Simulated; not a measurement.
# How settings change the result for generalised stacking fault on (110) of BePd (80 atoms), part 2 of 4

Aim: see how far forces, energy and pressure of generalised stacking fault on (110) of BePd (80 atoms) move when the settings change, and what each change costs. A setting counts as converged where the r.m.s. difference of forces stays under 1 % of the r.m.s. force.

Kohn-Sham DFT, PBE, PAW (set soft_2), plane waves.

The cell: 40 Be and 40 Pd. The cell is under 6 Å thick along one periodic direction. The host structure and its lattice constant were typed by rule, without a check against the phase diagram.

So far. Step 3 (Support functions high): Forces differ from the reference by 0.18 meV/Å r.m.s., 0.043 % of their size, well within a tolerance of 1 %; the energy by -1.7 meV/atom. It took 6.1 min and 38 cycles; the reference's time can't be set against it, since the two runs asked for unlike analyses.

## 4. Spin polarised

Spin is switched on, but no starting moments are typed.

This step: Kohn-Sham DFT, PBE, PAW (set soft_2), plane waves.

The input, input.yaml:

```yaml
crystal:
  lattice:
    - [5.626, 0.0, 0.0]
    - [0.0, 7.95637, 0.0]
    - [0.93769, 0.0, 19.89091]
  atoms:
    [... the 80 atom lines of step 2 ...]
kpoints:
  mp_grid: { grid: [4, 3, 1] }
hamiltonian:
  xc: pbe
scf:
  occupations: { method: cold, width: 0.15 }
  lower_state_search: "off"
output:
  forces: true
  stress: true
  populations: intrinsic
  dos:
    method: { smearing: { sigma: 0.1 } }
    de: 0.1
    projected: { site_lists: { Be: [Be], Pd: [Pd] } }
  eigenvalues: true
magnetization:
  spin_polarized: true
```

On the command line:

```bash
dft run input.yaml --threads 8 --pin off --max-ram 15872MiB --backend cpu --events-out ev --progress --plain --runs-dir out
```

Numbers of over 12 decimals in the logs are rounded to 6 here.

The log of the run:

```text
band count auto-derived: 520 (N_el = 800.0; filled up to band 400; 480 by the electrons, moments and atoms)
[...]
Crystal: 80 atoms, lattice volume = 890.368 Å³
Basis set: ecut = 420 eV, 17397 PW (Γ), exchange–correlation on 80×108×270 points (8 copies of the dense FFT grid, shifted against one another)
Bands: 520, of which v1, the nominal top of the filled ones, is band 400 counted from 1 (399 counted from 0)
Symmetry: 1 space group operations
[...]
k-points: 7 of 12 (time reversal used)
[...]
SCF iter   1: F=—  HF=-282800.833247 eV  |F-HF|=—  |Δ(HF+E_count)|=         —  Δρ=1.16e-1 (↑1.16e-1 ↓1.16e-1)  dr2=6.37e2  dr2_m=0.00e0  M=0.000 μB ∫|m|=0.000 μB  β_m=0.30  ethr=3.10e-3  ⟨swp⟩=5.4  Hψ=14416  notcnv=0  defer=192
[...]
spin=Collinear: Kerker preconditioning applied to the charge; magnetization (m = ρ↑ − ρ↓) channel mixes plain (no charge-response kernel on spin).
SCF iter   2: F=—  HF=-282694.797517 eV  |F-HF|=—  |Δ(HF+E_count)|=    1.06e2  S|Δr|=    0.00e0  Δρ=5.00e-2 (↑5.00e-2 ↓5.00e-2)  dr2=1.22e2  dr2_m=0.00e0  M=0.000 μB ∫|m|=0.000 μB  β_m=0.41  ethr=3.10e-3  ⟨swp⟩=3.1  Hψ=6929  notcnv=0  defer=673
SCF iter   3: F=—  HF=-282668.687016 eV  |F-HF|=—  |Δ(HF+E_count)|=    2.61e1  S|Δr|=    0.00e0  Δρ=1.65e-2 (↑1.65e-2 ↓1.65e-2)  dr2=5.88e0  dr2_m=0.00e0  M=0.000 μB ∫|m|=0.000 μB  β_m=0.69  ethr=3.10e-3  ⟨swp⟩=2.0  Hψ=5997  notcnv=0  defer=707
[...]
SCF iter  15: F=—  HF=-282667.279562 eV  |F-HF|=—  |Δ(HF+E_count)|=   3.31e-7  S|Δr|=    0.00e0  Δρ=1.98e-6 (↑1.98e-6 ↓1.98e-6)  dr2=1.06e-6  dr2_m=0.00e0  M=0.000 μB ∫|m|=0.000 μB  β_m=0.73  ethr=6.34e-10  ⟨swp⟩=2.0  Hψ=3352  notcnv=0  defer=638
SCF iter  16: F=-282667.279562 eV  HF=-282667.279562 eV  |F-HF|=7.58e-8  |Δ(HF+E_count)|=   3.34e-8  S|Δr|=    0.00e0  Δρ=1.04e-6 (↑1.04e-6 ↓1.04e-6)  dr2=8.06e-8  dr2_m=0.00e0  M=0.000 μB ∫|m|=0.000 μB  ethr=1.25e-11  ⟨swp⟩=9.9  Hψ=18387  notcnv=0
SCF 1 converged in 16 iterations: F = -282667.279562 eV  dr2 = 8.06e-8
[...]
this state was not tested for a lower state beside it, because cold or Methfessel-Paxton smearing, or corrected tetrahedra, fill the levels in a way that the test cannot read (fill_not_monotonic; see scf.lower_state_search)
SCF converged after 16 iterations
Magnetization: 0.0000 μB (400.0000 up, 400.0000 down)
Absolute magnetization: 0.0000 μB (∫|ρ↑−ρ↓|)
[...]
Per-site moments (μB) at R_I (Å): [(0.0, 0.851383), (0.0, 0.827438), (0.0, 0.827438), (0.0, 0.851383), (0.0, 0.847119), (0.0, 0.839904), (0.0, 0.839904), (0.0, 0.847119), [...]
Free energy (F): -282667.279562 eV
[...]
Internal energy: -282667.106714 eV  (E = F + TS)
E sigma→0 (E₀):  -282667.221946 eV
Entropy (-TS):   -0.172848 eV (-2.161 meV/atom)
Fermi energy:    16.913045 eV
[...]
Σ components = -282667.279562   (vs F -282667.279562, Δ=0.00e0)
--- Forces (eV/Å), atoms counted from 1 ---
  atom   1  Be     0.51468727    -0.02945152    -1.71216222
  atom   2  Pd    -0.68578330     0.02308593     1.46095922
  atom   3  Be     0.69726496     0.09449645    -2.29991262
  atom   4  Pd    -0.53901859     0.00017881     0.84323666
[...]
atom  80  Pd     0.67415484     0.08998455    -0.82276989
  max |Σ_I F_I| component: 9.81e-5 eV/Å
--- Stress (GPa, compression-positive) ---
        4.109259       0.003170      -2.293714
        0.003170       2.460904       0.028439
       -2.293714       0.028439       7.025875
  P = ⅓ Tr σ = 4.5320 GPa (45.320 kbar)
--- Band table (eV; the first three rows and the last of 14) ---
[...]
--- intrinsic populations: 80 sites ---
  site symbol       q [e]    m [muB]
     0     Be      1.1048     0.0000
     1     Pd     18.9509     0.0000
     2     Be      1.0891     0.0000
[...]
79     Pd     18.9362     0.0000
  spilling = 0.000417 (of n_electrons = 800.000000)
```

Run time: 99 s. Hardware: 8 threads of Intel Xeon 6975P-C (Granite Rapids), shared host; peak memory 9.8 GiB; 13 min of CPU time.

The program notes that spin was on with no starting moments and the stability of the SCF solution was not settled.

Keys that differ from the reference: magnetization.spin_polarized = true and scf.lower_state_search = "off".

Forces differ from the reference by 0.014 meV/Å r.m.s., 0.0032 % of their size. It took 99 s and 16 cycles; the reference's time can't be set against it, since the two runs asked for unlike analyses. The run ended on the unpolarised solution; from a start without moments that doesn't show that none is preferred.

Read from the output:

```yaml
free_energy: -282667.2796 eV
free_energy_per_atom: -3533.3410 eV/atom
scf_cycles: 16
pressure: 4.532 GPa
r_m_s_force_component: 0.4282 eV/Å
longest_force: 2.405 eV/Å
fermi_energy: 16.91 eV
levels_partly_filled_by_over_2_per_cent: 102
spilling_of_the_projection: 0.000417
```

Length of the force by element and coordination:

```
element  coordination  atoms  mean length of the force (eV/Å)  spread   least   most
     Be           all     40                            0.469   0.757  0.0369   2.41
     Be            12      2                             1.92  0.0053    1.91   1.92
     Be            13      6                             1.99   0.206    1.79   2.41
     Be            14     32                           0.0929  0.0321  0.0369  0.169
     Pd           all     40                            0.352   0.428  0.0142   1.61
     Pd            13      8                             1.18   0.199   0.982   1.61
     Pd            14     32                            0.144  0.0596  0.0142  0.299
```

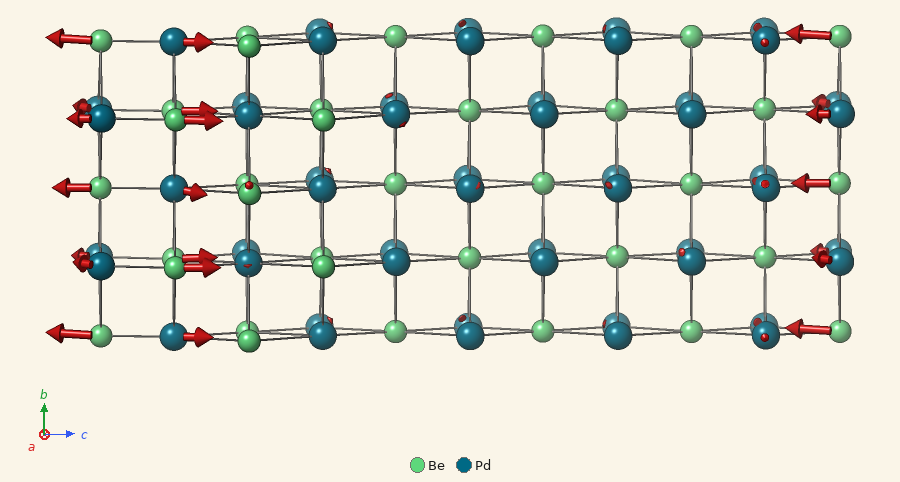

Forces as arrows; the longest in the cell is 2.41 eV/Å. Drawn is a slice 4 Å thick, seen along the normal of the bc plane, with neighbouring cells across it.

Density of states as counts of states in windows of 1 eV (from the Fermi level), total and the larger projections:

```
from (eV)  to (eV)  total up  total down  Pd d  Be s
      -14      -10       0.0         0.0   0.0   0.0
      -10       -9       1.2         1.2   0.0   2.1
       -9       -8       3.9         3.9   0.4   6.6
       -8       -7       7.4         7.4   3.3   9.7
       -7       -6      28.8        28.8  40.3  13.4
       -6       -5      44.2        44.2  79.1   3.3
       -5       -4      39.3        39.3  72.0   2.3
       -4       -3      53.2        53.2  98.0   4.3
       -3       -2      42.9        42.9  73.7   6.2
       -2       -1      11.6        11.6  13.1   4.4
       -1        0       7.6         7.6   4.2   1.5
        0        1      13.0        13.0   5.5   1.3
        1        2      10.6        10.6   2.6   1.1
        2        3       8.5         8.5   1.2   0.5
        3        4       5.5         5.5   0.5   0.5
        4        5       5.6         5.6   0.5   1.3
```

The stored curve holds about 480 of the 800 electrons; the rest, give or take the few that broadening carries across the Fermi level, lie in deeper levels below its range.

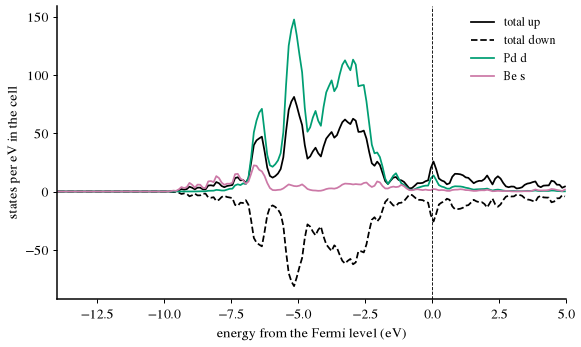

Total and projected density of states, with the broadening of the input. Down spins are drawn downwards.

The levels nearest the highest filled one (over half full), pooled over k-points and spins:

```
level less the highest filled one (eV)  occupation
                                -0.003       0.526
                                -0.003       0.526
                               -0.0025       0.523
                               -0.0025       0.523
                                     0       0.511
                                     0       0.511
                                0.0025       0.499
                                0.0025       0.499
                                0.0075       0.474
                                0.0075       0.474
                                0.0119       0.453
                                0.0119       0.453
```

## 5. Cutoff 300 eV

The basis is cut, and this run measures the price in accuracy. It goes from 420 to 300 eV.

input.yaml, the sections that differ from step 4:

```yaml
scf:
  occupations: { method: cold, width: 0.15 }
output:
  forces: true
  stress: true
  populations: true
  dos:
    method: { smearing: { sigma: 0.1 } }
    de: 0.1
    projected: { site_lists: { Be: [Be], Pd: [Pd] } }
  eigenvalues: true
basis:
  ecutwfc: "300 eV"
# crystal, kpoints, hamiltonian: as in step 4
# magnetization: removed
```

The log of the run:

```text
Warning: basis.ecutwfc = 300 eV is below the records' recommended 420 eV, and the density's cutoff is lower with it unless basis.ecutrho_ratio is high enough to keep the records' density cutoff: compare with a run at a higher cutoff
[...]
Crystal: 80 atoms, lattice volume = 890.368 Å³
Basis set: ecut = 300 eV, 10489 PW (Γ), exchange–correlation on 64×90×240 points (8 copies of the dense FFT grid, shifted against one another)
Bands: 480, of which v1, the nominal top of the filled ones, is band 400 counted from 1 (399 counted from 0)
Symmetry: 1 space group operations
[...]
k-points: 7 of 12 (time reversal used)
[...]
SCF iter   1: F=—  HF=-282659.283416 eV  |F-HF|=—  |Δ(HF+E_count)|=         —  Δρ=1.02e-2  dr2=6.89e-1  ethr=1.77e-3  ⟨swp⟩=5.0  Hψ=12131  notcnv=0  defer=121
[...]
SCF iter   9: F=-282659.191330 eV  HF=-282659.191331 eV  |F-HF|=4.42e-8  |Δ(HF+E_count)|=   2.37e-8  S|Δr|=    0.00e0  Δρ=1.18e-6  dr2=4.95e-8  ethr=1.25e-11  ⟨swp⟩=10.4  Hψ=14448  notcnv=0
SCF 1 converged in 9 iterations: F = -282659.191330 eV  dr2 = 4.95e-8
[...]
SCF converged after 9 iterations
[...]
Free energy (F): -282659.191330 eV
[...]
Internal energy: -282659.019883 eV  (E = F + TS)
E sigma→0 (E₀):  -282659.134181 eV
Entropy (-TS):   -0.171448 eV (-2.143 meV/atom)
Fermi energy:    16.901499 eV
[...]
--- Forces (eV/Å), atoms counted from 1 ---
  atom   1  Be     0.50991757    -0.03143729    -1.69900903
  atom   2  Pd    -0.69824992     0.01966291     1.45216931
  atom   3  Be     0.69177099     0.09771046    -2.27939352
  atom   4  Pd    -0.55112668    -0.00008317     0.84478013
  atom   5  Be     0.61944450    -0.12804516    -1.80305096
  atom   6  Pd    -0.56134545    -0.18354806     1.15361819
  atom   7  Be     0.58016716    -0.04593243    -1.93578270
  atom   8  Pd    -0.57808933    -0.12450380     0.87918826
  atom   9  Be    -0.53314990     0.05034116     1.82111006
  atom  10  Pd     0.06848579     0.11886668    -0.00422422
  atom  11  Be    -0.52999852     0.10830016     1.73062092
  atom  12  Pd    -0.03432965    -0.20113310     0.02751901
  atom  13  Be    -0.08596071    -0.00348627     0.08360138
  atom  14  Pd     0.04088834    -0.10978516    -0.01441376
[...]
atom  79  Be    -0.07333913    -0.08553166     0.01816339
  atom  80  Pd     0.68874829     0.09116860    -0.82020252
  max |Σ_I F_I| component: 1.15e-4 eV/Å
--- Stress (GPa, compression-positive) ---
        4.118654       0.003783      -2.302326
        0.003783       2.426888       0.029332
       -2.302326       0.029332       7.025011
  P = ⅓ Tr σ = 4.5235 GPa (45.235 kbar)
--- Band table (eV; the first three rows and the last of 7) ---
[...]
--- Löwdin populations: 80 sites ---
  site symbol       q [e]
     0     Be      1.3973
     1     Pd     17.6240
     2     Be      1.3983
[...]
79     Pd     17.6217
  spilling = 0.049799 (of n_electrons = 800.000000)
```

Elapsed: 32 s, on 8 threads; peak memory 7.7 GiB.

The program notes that the cutoff lies under the one recommended for these potentials.

Forces differ from the reference by 4.3 meV/Å r.m.s., 1.0 % of their size, over a tolerance of 1 %; the energy by +101 meV/atom. The setting is coarser than the default on purpose.

## 6. Accuracy high

The program's preset is set to high. The cutoff stays at 420 eV, so this doesn't test the plane-wave basis.

input.yaml: that of step 5 with these lines changed.

```diff
@@ -18,3 +18,3 @@
   dos:
-    method: { smearing: { sigma: 0.1 } }
+    method: { smearing: { sigma: 0.08 } }
     de: 0.1
@@ -22,3 +22,2 @@
   eigenvalues: true
-basis:
-  ecutwfc: "300 eV"
+accuracy: high
```

The log of the run:

```text
[...]
Crystal: 80 atoms, lattice volume = 890.368 Å³
Basis set: ecut = 420 eV, 17397 PW (Γ), exchange–correlation on 90×128×320 points (8 copies of the dense FFT grid, shifted against one another)
Bands: 480, of which v1, the nominal top of the filled ones, is band 400 counted from 1 (399 counted from 0)
Symmetry: 1 space group operations
[...]
k-points: 7 of 12 (time reversal used)
[...]
SCF iter   1: F=—  HF=-282667.294404 eV  |F-HF|=—  |Δ(HF+E_count)|=         —  Δρ=3.39e-3  dr2=3.60e-1  ethr=1.77e-3  ⟨swp⟩=5.1  Hψ=12187  notcnv=0  defer=121
[...]
SCF iter  10: F=—  HF=-282667.279562 eV  |F-HF|=—  |Δ(HF+E_count)|=  8.15e-10  S|Δr|=    0.00e0  Δρ=1.80e-7  dr2=2.11e-9  ethr=3.08e-12  ⟨swp⟩=1.7  Hψ=2943  notcnv=0
SCF iter  11: F=-282667.279562 eV  HF=-282667.279562 eV  |F-HF|=1.16e-10  |Δ(HF+E_count)|=  1.16e-10  S|Δr|=    0.00e0  Δρ=8.32e-8  dr2=1.11e-10  ethr=1.00e-12  ⟨swp⟩=3.0  Hψ=8233  notcnv=0
SCF 1 converged in 11 iterations: F = -282667.279562 eV  dr2 = 1.11e-10
[...]
SCF converged after 11 iterations
[...]
Free energy (F): -282667.279562 eV
[...]
Internal energy: -282667.106713 eV  (E = F + TS)
E sigma→0 (E₀):  -282667.221946 eV
Entropy (-TS):   -0.172848 eV (-2.161 meV/atom)
Fermi energy:    16.913044 eV
[...]
Σ components = -282667.279562   (vs F -282667.279562, Δ=0.00e0)
--- Forces (eV/Å), atoms counted from 1 ---
  atom   1  Be     0.51469402    -0.02945254    -1.71216186
  atom   2  Pd    -0.68578432     0.02308525     1.46097891
  atom   3  Be     0.69727003     0.09449705    -2.29991739
  atom   4  Pd    -0.53901338     0.00017973     0.84324490
[...]
atom  80  Pd     0.67415318     0.08998537    -0.82276495
  max |Σ_I F_I| component: 6.06e-6 eV/Å
--- Stress (GPa, compression-positive) ---
        4.109238       0.003170      -2.293716
        0.003170       2.460904       0.028439
       -2.293716       0.028439       7.025876
  P = ⅓ Tr σ = 4.5320 GPa (45.320 kbar)
--- Band table (eV; the first three rows and the last of 7) ---
[...]
--- Löwdin populations: 80 sites ---
  site symbol       q [e]
     0     Be      1.3977
     1     Pd     17.6182
     2     Be      1.3986
[...]
79     Pd     17.6158
  spilling = 0.050089 (of n_electrons = 800.000000)
```

Elapsed: 51 s, on 8 threads; peak memory 9.2 GiB.

Forces differ from the reference by 0.01 meV/Å r.m.s., 0.0023 % of their size, well within a tolerance of 1 %.

## 7. K-mesh 5×4×2

A denser mesh tests the sampling of the Brillouin zone.

input.yaml, the sections that differ from step 6:

```yaml
kpoints:
  mp_grid: { grid: [5, 4, 2] }
output:
  forces: true
  stress: true
  populations: true
  dos:
    method: { smearing: { sigma: 0.1 } }
    de: 0.1
    projected: { site_lists: { Be: [Be], Pd: [Pd] } }
  eigenvalues: true
# crystal, hamiltonian, scf: as in step 6
# accuracy: removed
```

The log of the run:

```text
[...]
Crystal: 80 atoms, lattice volume = 890.368 Å³
Basis set: ecut = 420 eV, 17397 PW (Γ), exchange–correlation on 80×108×270 points (8 copies of the dense FFT grid, shifted against one another)
Bands: 480, of which v1, the nominal top of the filled ones, is band 400 counted from 1 (399 counted from 0)
Symmetry: 1 space group operations
[...]
k-points: 22 of 40 (time reversal used)
[...]
SCF iter   1: F=—  HF=-282667.403390 eV  |F-HF|=—  |Δ(HF+E_count)|=         —  Δρ=2.87e-3  dr2=2.13e-1  ethr=1.77e-3  ⟨swp⟩=5.0  Hψ=38233  notcnv=0  defer=430
[...]
SCF iter   8: F=—  HF=-282667.396713 eV  |F-HF|=—  |Δ(HF+E_count)|=   7.86e-8  S|Δr|=    0.00e0  Δρ=1.48e-6  dr2=1.72e-7  ethr=2.04e-10  ⟨swp⟩=2.0  Hψ=9490  notcnv=0  defer=432
SCF iter   9: F=-282667.396713 eV  HF=-282667.396713 eV  |F-HF|=2.90e-8  |Δ(HF+E_count)|=   6.98e-9  S|Δr|=    0.00e0  Δρ=6.57e-7  dr2=2.98e-8  ethr=1.25e-11  ⟨swp⟩=10.4  Hψ=45101  notcnv=0
SCF 1 converged in 9 iterations: F = -282667.396713 eV  dr2 = 2.98e-8
[...]
SCF converged after 9 iterations
[...]
Free energy (F): -282667.396713 eV
[...]
Internal energy: -282667.284015 eV  (E = F + TS)
E sigma→0 (E₀):  -282667.359147 eV
Entropy (-TS):   -0.112698 eV (-1.409 meV/atom)
Fermi energy:    16.905897 eV
[...]
Σ components = -282667.396713   (vs F -282667.396713, Δ=0.00e0)
--- Forces (eV/Å), atoms counted from 1 ---
  atom   1  Be     0.50777920    -0.02935330    -1.69844731
  atom   2  Pd    -0.67959959     0.02301550     1.45100139
  atom   3  Be     0.68977122     0.09450676    -2.28851554
  atom   4  Pd    -0.52622558     0.00104076     0.83052535
[...]
atom  80  Pd     0.65776812     0.08785697    -0.81134236
  max |Σ_I F_I| component: 1.78e-5 eV/Å
--- Stress (GPa, compression-positive) ---
        3.422094       0.005398      -1.983436
        0.005398       2.953968       0.026456
       -1.983436       0.026456       7.496770
  P = ⅓ Tr σ = 4.6243 GPa (46.243 kbar)
--- Band table (eV; the first three rows and the last of 22) ---
[...]
--- Löwdin populations: 80 sites ---
  site symbol       q [e]
     0     Be      1.4010
     1     Pd     17.6202
     2     Be      1.4020
[...]
79     Pd     17.6179
  spilling = 0.049892 (of n_electrons = 800.000000)
```

Wall time 2.5 min (8 threads); peak memory 11 GiB; 19 min of CPU time.

Forces differ from the reference by 8.9 meV/Å r.m.s., 2.1 % of their size, over a tolerance of 1 %; the energy by -1.5 meV/atom and the pressure by +0.092 GPa. It took 2.5 min and 9 cycles; the reference's time can't be set against it, since the two runs asked for unlike analyses. This is the tighter run, so the reference isn't converged in this setting (nor is this run shown to be).

(Part 2 of 4 ends here.)

[Logs are printed without paths, hosts, clocks, repeated set-up lines and the standing remarks that a program may print on its own settings, such as how far it seeks lower states.]

[Hosts, paths, dates, database ids (printed as entryN), source tags and the programs' standing remarks are cut or masked in the printed files.]
